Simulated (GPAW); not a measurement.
Consider NaTeH6O6F (R3).

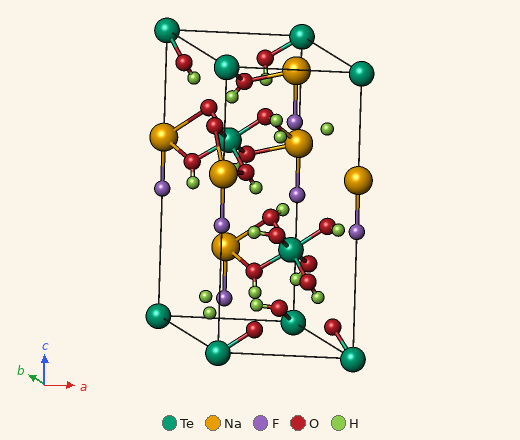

The structure (tellurium teal, sodium orange, fluorine purple, oxygen red, hydrogen green). Bonds to atoms that aren't drawn are left out. Some periodic images of atoms are drawn too.

```xyz
15
Lattice="3.0517 1.7619 4.4919 -3.0517 1.7619 4.4919 0.0000 -3.5238 4.4919" Properties=species:S:1:pos:R:3 pbc="T T T"
Te    0.0000    0.0000   13.4376
Na    0.0000    0.0000    8.4058
F     0.0000    0.0000    5.9813
O     2.4820    0.2452    5.5581
O    -1.4533    2.0269    5.5581
O    -1.0287   -2.2720    5.5581
O    -2.3155   -0.3074    7.8819
O     1.4240   -1.8516    7.8819
O     0.8915    2.1590    7.8819
H     1.4593    0.2047    5.6720
H    -0.9069    1.1614    5.6720
H    -0.5524   -1.3661    5.6720
H    -2.8642   -0.1076    7.0669
H     1.5253   -2.4267    7.0669
H     1.3389    2.5343    7.0669
```

Absorber: atom 7, with 1 H at 1.00 Å, 1 Te at 1.95 Å and 1 Na at 2.39 Å (distorted trigonal planar, site symmetry 1). Method: GPAW, LDA, full core hole (charged cell), 15-atom cell with 5.7 Å between holes, 4×4×4 k points, dipole transitions, Gaussian full width 0.9 eV up to 4 eV, rising linearly to 3.5 eV at 25 eV.

Question: What does the O K edge look like?

Main maxima up to 24 eV above the zero (height): 0.5 eV (1.81), 4.6 eV (1.91), 7.6 eV (2.56), 12.6 eV (0.82) and 22.7 eV (0.83). A K edge sees empty p states on the absorber. The total-energy difference plus the lowest empty eigenvalue puts the zero at 534.75 eV. One term is added: -8.83 eV, since the hole is spin-paired here and a spin-polarised one costs that much less in the free atom (computed apart). The photon energy is then 525.92 eV. The functional and the charged cell's background leave an error in such absolute values: in the free atom LDA prices this hole 4.1 eV below PBE (computed apart), and PBE is itself good to a few eV.

The O K spectrum (energy from the lowest empty level; intensity scaled to a mean of 1 over the first 20 eV; polarised curves are means over the symmetry-equivalent atoms):

```tsv
E (eV)	isotropic	ε ⊥ c	ε ∥ c
-2.0	0.00	0.00	0.00
-0.5	0.07	0.08	0.05
1.0	0.89	0.98	0.70
2.5	0.00	0.00	0.00
4.0	1.42	1.36	1.53
5.5	1.48	1.35	1.76
7.0	2.28	1.67	3.50
8.5	2.02	1.68	2.70
10.0	0.85	0.68	1.20
11.5	0.76	0.77	0.75
13.0	0.80	0.84	0.73
14.5	0.62	0.66	0.55
16.0	0.65	0.68	0.60
17.5	0.67	0.68	0.65
19.0	0.68	0.68	0.67
20.5	0.72	0.72	0.71
22.0	0.81	0.85	0.74
23.5	0.82	0.87	0.70
25.0	0.77	0.82	0.66
26.5	0.80	0.83	0.74
28.0	0.84	0.85	0.82
29.5	0.85	0.84	0.86
31.0	0.85	0.84	0.88
```

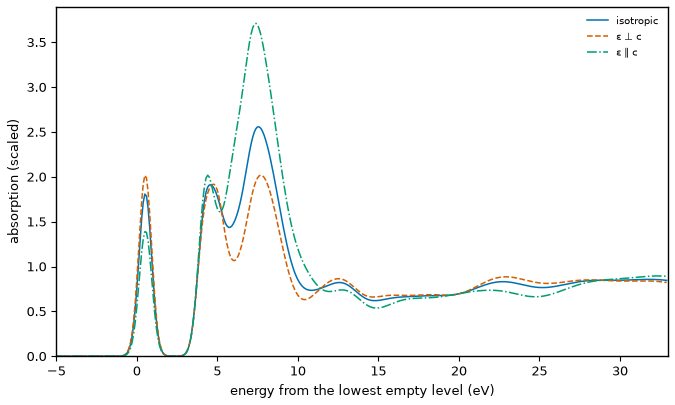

The O K edge.

The crystal has 2 inequivalent O sites and not all are shown here, while a measurement adds them all. The holes are only 5.7 Å apart, so the shape is probably not converged with cell size; no larger cell was run here. The mesh is coarse (0.32 Å⁻¹ between points), so small maxima may be mesh ripples. The structure is a computed Materials Project entry and may be a hypothetical form.

Wall times of the underlying runs (GPAW, LDA, NaTeH6O6F, 15 atoms, k-mesh 4×4×4, cutoff 500 eV), all on 4 MPI ranks of Intel Xeon Platinum 8488C (Sapphire Rapids), shared host:

| run | spectrum's k-mesh | empty bands | core hole | wall time |
| --- | --- | --- | --- | --- |
| SCF | – | – | – | 23 s |
| core-level spectrum | 4×4×4 | 89 | FCH | 65 s |

[Banner, clock and machine lines of the logs are left out without a mark of their own.]

[Logs are printed without paths, hosts, clocks, repeated set-up lines and the standing remarks that a program may print on its own settings, such as how far it seeks lower states.]

[Hosts, paths, dates, database ids (printed as entryN), source tags and the programs' standing remarks are cut or masked in the printed files.]

[Lists of maxima count a maximum above −3 eV only where it reaches 4 % of the highest in the window and stands out from its surroundings by 2 % of it (1.5 % where it reaches 55 %); shoulders and weaker maxima are passed over, and of the rest the first, up to two pre-edge ones and the few strongest are named.]
